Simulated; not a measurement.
## Run report: Cs2H, geometry relaxation (part 1 of 2)

The run: geometry relaxation of Cs2H (3 atoms in the cell). Method and program: DFT PBE, scalar-relativistic, plane waves, PAW, no spin polarisation.

The structure derives from a Materials Project entry. It belongs to a series of runs on one base structure; here: 1 of 2 H taken out, relaxed. Figures and captions count atoms from 1; the log counts them from 0 in places.

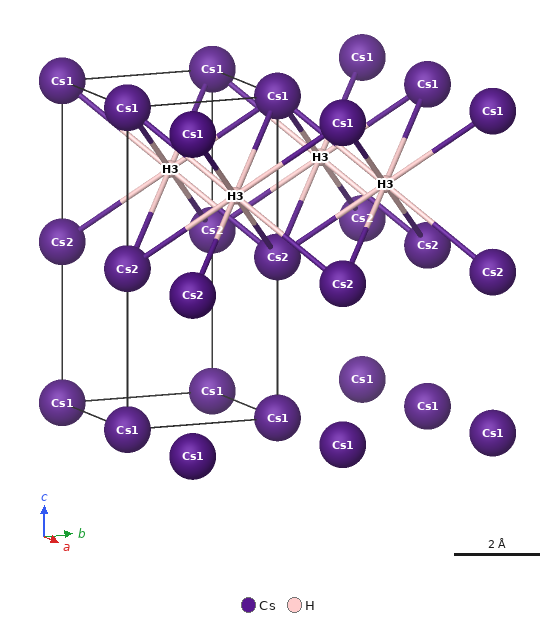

*The input geometry (ball-and-stick view of the cell of the calculation, set on other vectors, repeated 2 × 2 × 1, seen slightly off an axis; atoms are numbered from 1 in the order of the input).*

Near neighbours in the crystal (not all of them lie inside the picture): Cs has 4 H at 3.34 Å; H has 8 Cs at 3.34 Å.

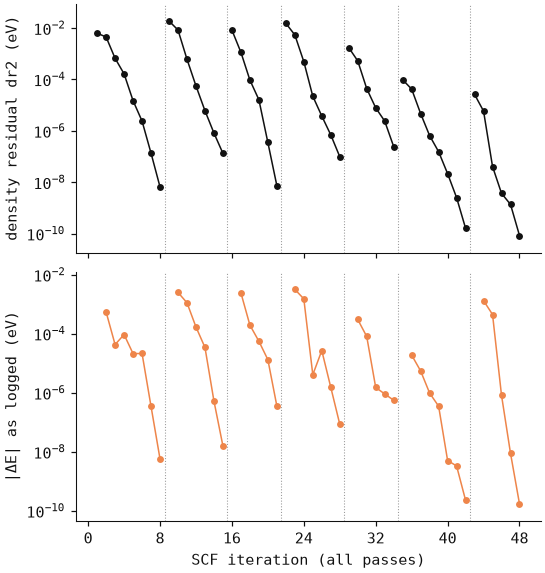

*Convergence of the self-consistent field: density residual dr2 and size of the energy change against the SCF iteration. The dotted lines part the SCF passes of the relaxation: geometry steps, rejected trials and re-solves on a re-selected basis.*

The 7 passes take 6 to 8 iterations each, 48 in all.

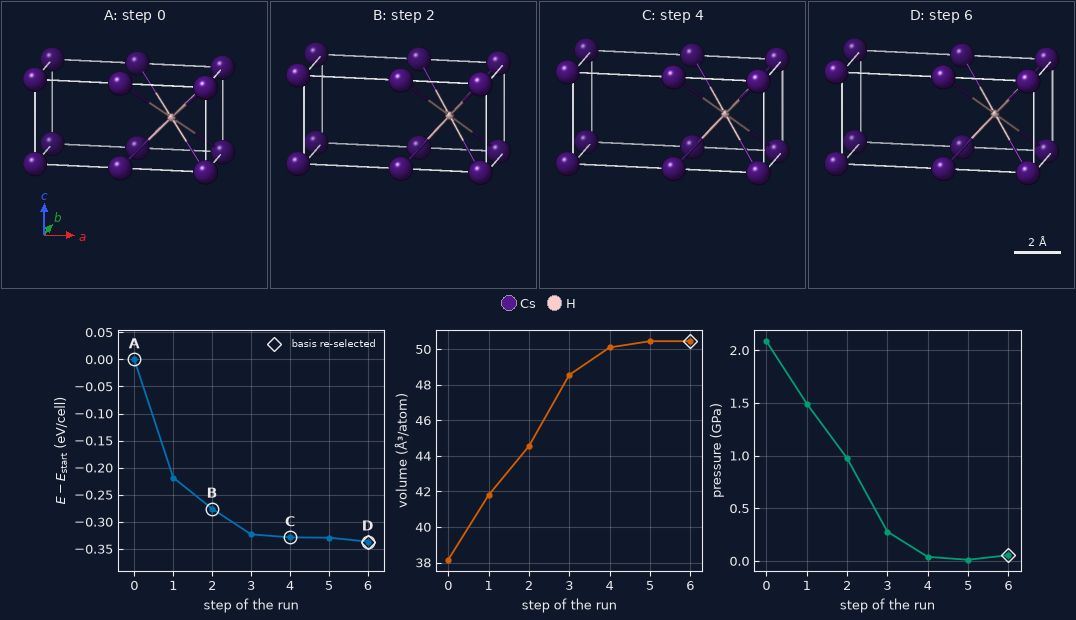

*Frames of the relaxation (ball-and-stick view of the cell of the calculation, seen slightly off an axis) above the curves, on which the letters mark them (the first geometry is step 0 here and step 1 in the log).*

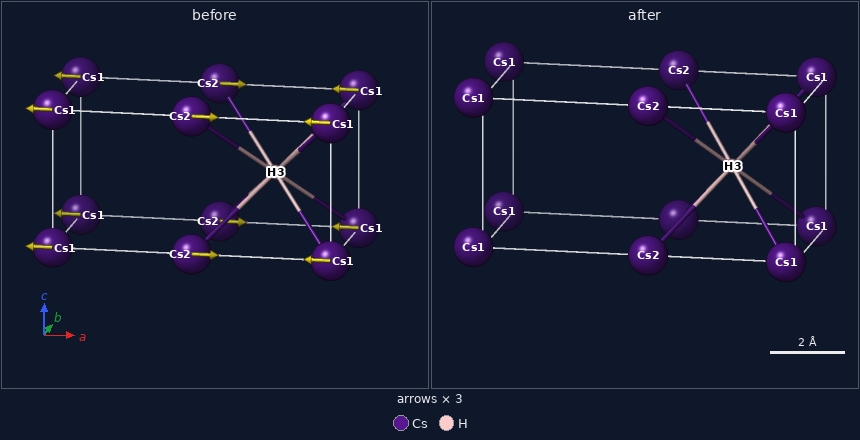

*Before (left) and after (right) the relaxation, at one scale (ball-and-stick view of the cell of the calculation, seen slightly off an axis). The yellow arrows give the displacements (without the part carried along by the change of the cell), magnified 3 times.*

The largest moves relative to the cell, 0.26 Å, are those of Cs1 and Cs2. H stays in place. Cell: a 7.707 → 8.664 Å (+12.4 %), b = c 3.854 → 4.180 Å (+8.5 %). Volume +32.2 %. Distances before and after: Cs1–H3 3.337 → 3.519 Å. Among the angles that change: H3–Cs1–H3 109.5° → 114.3°, H3–Cs1–H3 70.5° → 72.9°. The space group stays P4/mmm (No. 123). The energy falls by 0.329 eV per cell of the calculation in 5 geometry steps. Largest force component: 0.53 eV/Å at the start, 0.0039 eV/Å at the end. The pressure goes from 2.09 to 0.06 GPa. A last SCF at the same geometry on a re-selected plane-wave basis shifts the energy by −7.2 meV per cell of the calculation. (Atoms are counted from 1 in the order of the input.)

The input that produced these results follows, with the program's output.

### The input
```yaml
crystal:
  lattice:
    - [7.7074966858, 0.0, 0.0]
    - [0.0, 3.8537483429, 0.0]
    - [0.0, 0.0, 3.8537483429]
  atoms:
    - { symbol: Cs, position: [0.0, 0.0, 0.0] }
    - { symbol: Cs, position: [0.5, 0.0, 0.0] }
    - { symbol: H, position: [0.75, 0.5, 0.5] }
basis:
  ecutwfc: 420
kpoints:
  mp_grid: { grid: [4, 6, 6] }
hamiltonian:
  xc: pbe
scf:
  occupations: { method: gaussian, width: 0.1 }
output:
  forces: true
  stress: true
  eigenvalues: true
relax:
  adjacent_minimum: "off"
  f_tol: 0.0325
  max_steps: 70
  cell: { stress_tol: 0.24 }
```

Command:
```bash
dft run input.yaml --threads 2 --pin off --max-ram 5120MiB --backend cpu --events-out ev --progress --plain --runs-dir out
```

### Log
```
Engine: dft, aarch64-unknown-linux-gnu
Pseudopotentials: kind: paw
Pseudopotential: Cs, paw, valence charge 9, recommended cutoff 420 eV (normal), Cs.paw
Pseudopotential: H, paw, valence charge 1, recommended cutoff 420 eV (normal), H.paw
Functional definition: PBE
  parameter kappa = 0.804
  parameter beta = 0.06672455060314922
  exchange = pbe_x(kappa = kappa, mu = beta*pi^2/3)
  correlation = pbe_c(beta = beta)
Crystal: 3 atoms, lattice volume = 114.467 Å³
Basis set: ecut = 420 eV, 2281 PW (Γ), exchange–correlation on 108×54×54 points (8 copies of the dense FFT grid, shifted against one another)
Bands: 14, of which v1, the nominal top of the filled ones, is band 10 counted from 1 (9 counted from 0)
Symmetry: 16 space group operations
Space group: P4/mmm (ITA 123), of the structure as read, at distance tolerance 4.9e-5 Å
k-points: 30 of 144
Non-local potential: Cs, projectors of the file, l = 0: 3, l = 1: 2, l = 2: 2, l = 3: 2
Non-local potential: H, projectors of the file, l = 0: 2, l = 1: 1
PAW form: soft (Blöchl's): semilocal exchange-correlation on the pseudo side does not see the compensation charge
PAW one-centre angular grid: Cs, 194 points (default); XC on 64 Gauss nodes
PAW one-centre angular grid: H, 110 points (default); XC on 64 Gauss nodes
Initial density: superposition of atomic densities (neutral atoms: chi_scale 0, normalization atom), corrected by the library's trained network
Initial wavefunctions: pseudopotential atomic-orbital guess
Functional: x = pbe(κ = 0.804, μ = 0.2195149727645171), c = pbe(β = 0.06672455060314922)
SCF iter   1: F=—  HF=-11356.934300 eV  |F-HF|=—  |Δ(HF+E_count)|=         —  Δρ=1.49e-3  dr2=6.31e-3  ethr=1.77e-3  ⟨swp⟩=6.6  Hψ=2549  notcnv=0
preconditioner: auto → Kerker (q_TF=auto, 2.023 Å⁻¹)  [metal: Δε(μ)=0.043 eV  Ē_g=10.750 eV  σ=0.100 eV  W_gap=0.24  n_scr=16 (ndim 8)  ℏωp=13.4 eV  f_vac=0.000  D(μ)=3.31/eV (n_scr^D=16)]
SCF iter   2: F=—  HF=-11356.934846 eV  |F-HF|=—  |Δ(HF+E_count)|=   5.45e-4  Δρ=9.51e-4  dr2=4.49e-3  ethr=3.32e-5  ⟨swp⟩=2.0  Hψ=785  notcnv=0
SCF iter   3: F=—  HF=-11356.934803 eV  |F-HF|=—  |Δ(HF+E_count)|=   4.29e-5  Δρ=3.96e-4  dr2=6.65e-4  ethr=2.37e-5  ⟨swp⟩=2.6  Hψ=580  notcnv=0
SCF iter   4: F=—  HF=-11356.934709 eV  |F-HF|=—  |Δ(HF+E_count)|=   9.38e-5  Δρ=1.70e-4  dr2=1.65e-4  ethr=3.50e-6  ⟨swp⟩=1.4  Hψ=437  notcnv=0
SCF iter   5: F=—  HF=-11356.934688 eV  |F-HF|=—  |Δ(HF+E_count)|=   2.11e-5  Δρ=6.20e-5  dr2=1.49e-5  ethr=8.67e-7  ⟨swp⟩=2.6  Hψ=594  notcnv=0
SCF iter   6: F=—  HF=-11356.934709 eV  |F-HF|=—  |Δ(HF+E_count)|=   2.14e-5  Δρ=2.29e-5  dr2=2.40e-6  ethr=7.84e-8  ⟨swp⟩=2.4  Hψ=652  notcnv=0
SCF iter   7: F=—  HF=-11356.934709 eV  |F-HF|=—  |Δ(HF+E_count)|=   3.44e-7  Δρ=6.59e-6  dr2=1.35e-7  ethr=1.26e-8  ⟨swp⟩=2.6  Hψ=647  notcnv=0
SCF iter   8: F=-11356.934709 eV  HF=-11356.934709 eV  |F-HF|=1.32e-9  |Δ(HF+E_count)|=   5.70e-9  Δρ=1.37e-6  dr2=6.57e-9  ethr=5.26e-10  ⟨swp⟩=5.3  Hψ=1903  notcnv=0
SCF 1 converged in 8 iterations: F = -11356.934709 eV  dr2 = 6.57e-9
  greatest PAW one-centre occupation: 0.928 electrons in one spin orbital (limit 2), on the Cs atom at site 1 (counted from 0), in its partial waves of l = 0
relax step   1: F+E_penalty+E_count = -11356.93470889 eV  Δ(F+E_penalty+E_count) = +0.000e0 eV  max|allowed force component| = 5.291e-1 eV/Å  Δτ_max = 0.0000 Å  P = +2.086 GPa  Ω = 114.467 Å³  (8 SCF iters, dr2 threshold 1.00e-7 eV, accepted)
Crystal: 3 atoms, lattice volume = 125.369 Å³
Basis set: ecut = 420 eV, 2459 PW (Γ), exchange–correlation on 108×54×54 points (8 copies of the dense FFT grid, shifted against one another)
Initial density: handed on by an earlier stage of this run
Initial wavefunctions: those handed on with the density
iter 1 solved again at ethr=9.01e-5 eV; its pass at ethr=3.10e-3 eV (dr2=1.71e-2 eV) is discarded
SCF iter   1: F=—  HF=-11357.156236 eV  |F-HF|=—  |Δ(HF+E_count)|=         —  Δρ=2.74e-3  dr2=1.88e-2  ethr=9.01e-5  ⟨swp⟩=2.5  Hψ=3560  notcnv=0
preconditioner: auto → Kerker (q_TF=auto, 1.992 Å⁻¹)  [metal: Δε(μ)=0.080 eV  Ē_g=10.715 eV  σ=0.100 eV  W_gap=0.42  n_scr=16 (ndim 8)  ℏωp=12.8 eV  f_vac=0.000  D(μ)=1.81/eV (n_scr^D=8)]
SCF iter   2: F=—  HF=-11357.153725 eV  |F-HF|=—  |Δ(HF+E_count)|=   2.51e-3  Δρ=1.69e-3  dr2=8.40e-3  ethr=9.01e-5  ⟨swp⟩=1.8  Hψ=444  notcnv=0
SCF iter   3: F=—  HF=-11357.152601 eV  |F-HF|=—  |Δ(HF+E_count)|=   1.12e-3  Δρ=4.97e-4  dr2=6.12e-4  ethr=4.42e-5  ⟨swp⟩=3.0  Hψ=685  notcnv=0
SCF iter   4: F=—  HF=-11357.152770 eV  |F-HF|=—  |Δ(HF+E_count)|=   1.69e-4  Δρ=1.13e-4  dr2=5.62e-5  ethr=3.22e-6  ⟨swp⟩=2.8  Hψ=657  notcnv=0
SCF iter   5: F=—  HF=-11357.152804 eV  |F-HF|=—  |Δ(HF+E_count)|=   3.44e-5  Δρ=3.77e-5  dr2=6.08e-6  ethr=2.96e-7  ⟨swp⟩=2.9  Hψ=662  notcnv=0
SCF iter   6: F=—  HF=-11357.152805 eV  |F-HF|=—  |Δ(HF+E_count)|=   5.24e-7  Δρ=1.17e-5  dr2=8.21e-7  ethr=3.20e-8  ⟨swp⟩=2.5  Hψ=593  notcnv=0
SCF iter   7: F=-11357.152805 eV  HF=-11357.152805 eV  |F-HF|=5.47e-8  |Δ(HF+E_count)|=   1.57e-8  Δρ=4.41e-6  dr2=1.33e-7  ethr=1.58e-9  ⟨swp⟩=5.7  Hψ=2059  notcnv=0
SCF 2 converged in 7 iterations: F = -11357.152805 eV  dr2 = 1.33e-7
relax step   2: F+E_penalty+E_count = -11357.15280458 eV  Δ(F+E_penalty+E_count) = -2.181e-1 eV  max|allowed force component| = 7.764e-2 eV/Å  Δτ_max = 0.1950 Å  P = +1.495 GPa  Ω = 125.369 Å³  energy of the carried Pulay correction = -9.631e-4 eV  (7 SCF iters, dr2 threshold 3.00e-7 eV, accepted)
Crystal: 3 atoms, lattice volume = 133.620 Å³
Basis set: ecut = 420 eV, 2619 PW (Γ), exchange–correlation on 108×54×54 points (8 copies of the dense FFT grid, shifted against one another)
iter 1 solved again at ethr=4.03e-5 eV; its pass at ethr=3.10e-3 eV (dr2=7.65e-3 eV) is discarded
SCF iter   1: F=—  HF=-11357.212970 eV  |F-HF|=—  |Δ(HF+E_count)|=         —  Δρ=1.54e-3  dr2=8.33e-3  ethr=4.03e-5  ⟨swp⟩=2.2  Hψ=3415  notcnv=0
preconditioner: auto → none  [insulator: Δε(μ)=0.156 eV  Ē_g=10.673 eV  σ=0.100 eV  W_gap=0.70  n_scr=16 (ndim 8)  ℏωp=12.4 eV  f_vac=0.000  D(μ)=1.34/eV (n_scr^D=2)  ε∞_Penn≈2.4]
SCF iter   2: F=—  HF=-11357.210550 eV  |F-HF|=—  |Δ(HF+E_count)|=   2.42e-3  Δρ=5.32e-4  dr2=1.14e-3  ethr=4.03e-5  ⟨swp⟩=2.1  Hψ=613  notcnv=0
SCF iter   3: F=—  HF=-11357.210354 eV  |F-HF|=—  |Δ(HF+E_count)|=   1.96e-4  Δρ=2.00e-4  dr2=9.47e-5  ethr=6.02e-6  ⟨swp⟩=2.0  Hψ=603  notcnv=0
SCF iter   4: F=—  HF=-11357.210410 eV  |F-HF|=—  |Δ(HF+E_count)|=   5.56e-5  Δρ=1.02e-4  dr2=1.63e-5  ethr=4.98e-7  ⟨swp⟩=2.7  Hψ=640  notcnv=0
SCF iter   5: F=—  HF=-11357.210423 eV  |F-HF|=—  |Δ(HF+E_count)|=   1.32e-5  Δρ=1.46e-5  dr2=3.53e-7  ethr=8.59e-8  ⟨swp⟩=2.3  Hψ=532  notcnv=0
SCF iter   6: F=-11357.210423 eV  HF=-11357.210423 eV  |F-HF|=1.02e-8  |Δ(HF+E_count)|=   3.56e-7  Δρ=2.55e-6  dr2=7.38e-9  ethr=1.58e-9  ⟨swp⟩=5.9  Hψ=2037  notcnv=0
SCF 3 converged in 6 iterations: F = -11357.210423 eV  dr2 = 7.38e-9
relax step   3: F+E_penalty+E_count = -11357.21042315 eV  Δ(F+E_penalty+E_count) = -5.762e-2 eV  max|allowed force component| = 1.798e-1 eV/Å  Δτ_max = 0.0515 Å  P = +0.977 GPa  Ω = 133.620 Å³  energy of the carried Pulay correction = -1.636e-3 eV  (6 SCF iters, dr2 threshold 3.00e-7 eV, accepted)
Crystal: 3 atoms, lattice volume = 145.655 Å³
Basis set: ecut = 420 eV, 2829 PW (Γ), exchange–correlation on 108×54×54 points (8 copies of the dense FFT grid, shifted against one another)
iter 1 solved again at ethr=7.71e-5 eV; its pass at ethr=3.10e-3 eV (dr2=1.47e-2 eV) is discarded
SCF iter   1: F=—  HF=-11357.262316 eV  |F-HF|=—  |Δ(HF+E_count)|=         —  Δρ=2.20e-3  dr2=1.53e-2  ethr=7.71e-5  ⟨swp⟩=2.0  Hψ=3170  notcnv=0
preconditioner: auto → Kerker (q_TF=auto, 1.943 Å⁻¹)  [metal: Δε(μ)=0.107 eV  Ē_g=10.627 eV  σ=0.100 eV  W_gap=0.44  n_scr=16 (ndim 8)  ℏωp=11.9 eV  f_vac=0.000  D(μ)=1.52/eV (n_scr^D=2)]
SCF iter   2: F=—  HF=-11357.259133 eV  |F-HF|=—  |Δ(HF+E_count)|=   3.18e-3  Δρ=1.05e-3  dr2=5.42e-3  ethr=7.71e-5  ⟨swp⟩=1.9  Hψ=447  notcnv=0
SCF iter   3: F=—  HF=-11357.257613 eV  |F-HF|=—  |Δ(HF+E_count)|=   1.52e-3  Δρ=3.50e-4  dr2=4.93e-4  ethr=2.85e-5  ⟨swp⟩=2.2  Hψ=505  notcnv=0
SCF iter   4: F=—  HF=-11357.257617 eV  |F-HF|=—  |Δ(HF+E_count)|=   4.08e-6  Δρ=8.45e-5  dr2=2.22e-5  ethr=2.59e-6  ⟨swp⟩=2.6  Hψ=644  notcnv=0
SCF iter   5: F=—  HF=-11357.257644 eV  |F-HF|=—  |Δ(HF+E_count)|=   2.68e-5  Δρ=2.45e-5  dr2=3.77e-6  ethr=1.17e-7  ⟨swp⟩=2.4  Hψ=654  notcnv=0
SCF iter   6: F=—  HF=-11357.257646 eV  |F-HF|=—  |Δ(HF+E_count)|=   1.53e-6  Δρ=9.79e-6  dr2=6.96e-7  ethr=1.98e-8  ⟨swp⟩=2.9  Hψ=653  notcnv=0
SCF iter   7: F=-11357.257646 eV  HF=-11357.257646 eV  |F-HF|=4.82e-8  |Δ(HF+E_count)|=   8.60e-8  Δρ=3.20e-6  dr2=9.89e-8  ethr=1.58e-9  ⟨swp⟩=6.3  Hψ=2053  notcnv=0
SCF 4 converged in 7 iterations: F = -11357.257646 eV  dr2 = 9.89e-8
```

The PBE cell relaxation behind this (3 atoms in its input) took 16 s of wall time on 2 threads of Arm Neoverse V1, with a peak memory of 0.41 GiB. The host was shared, so the time is rough. The program was a development build.
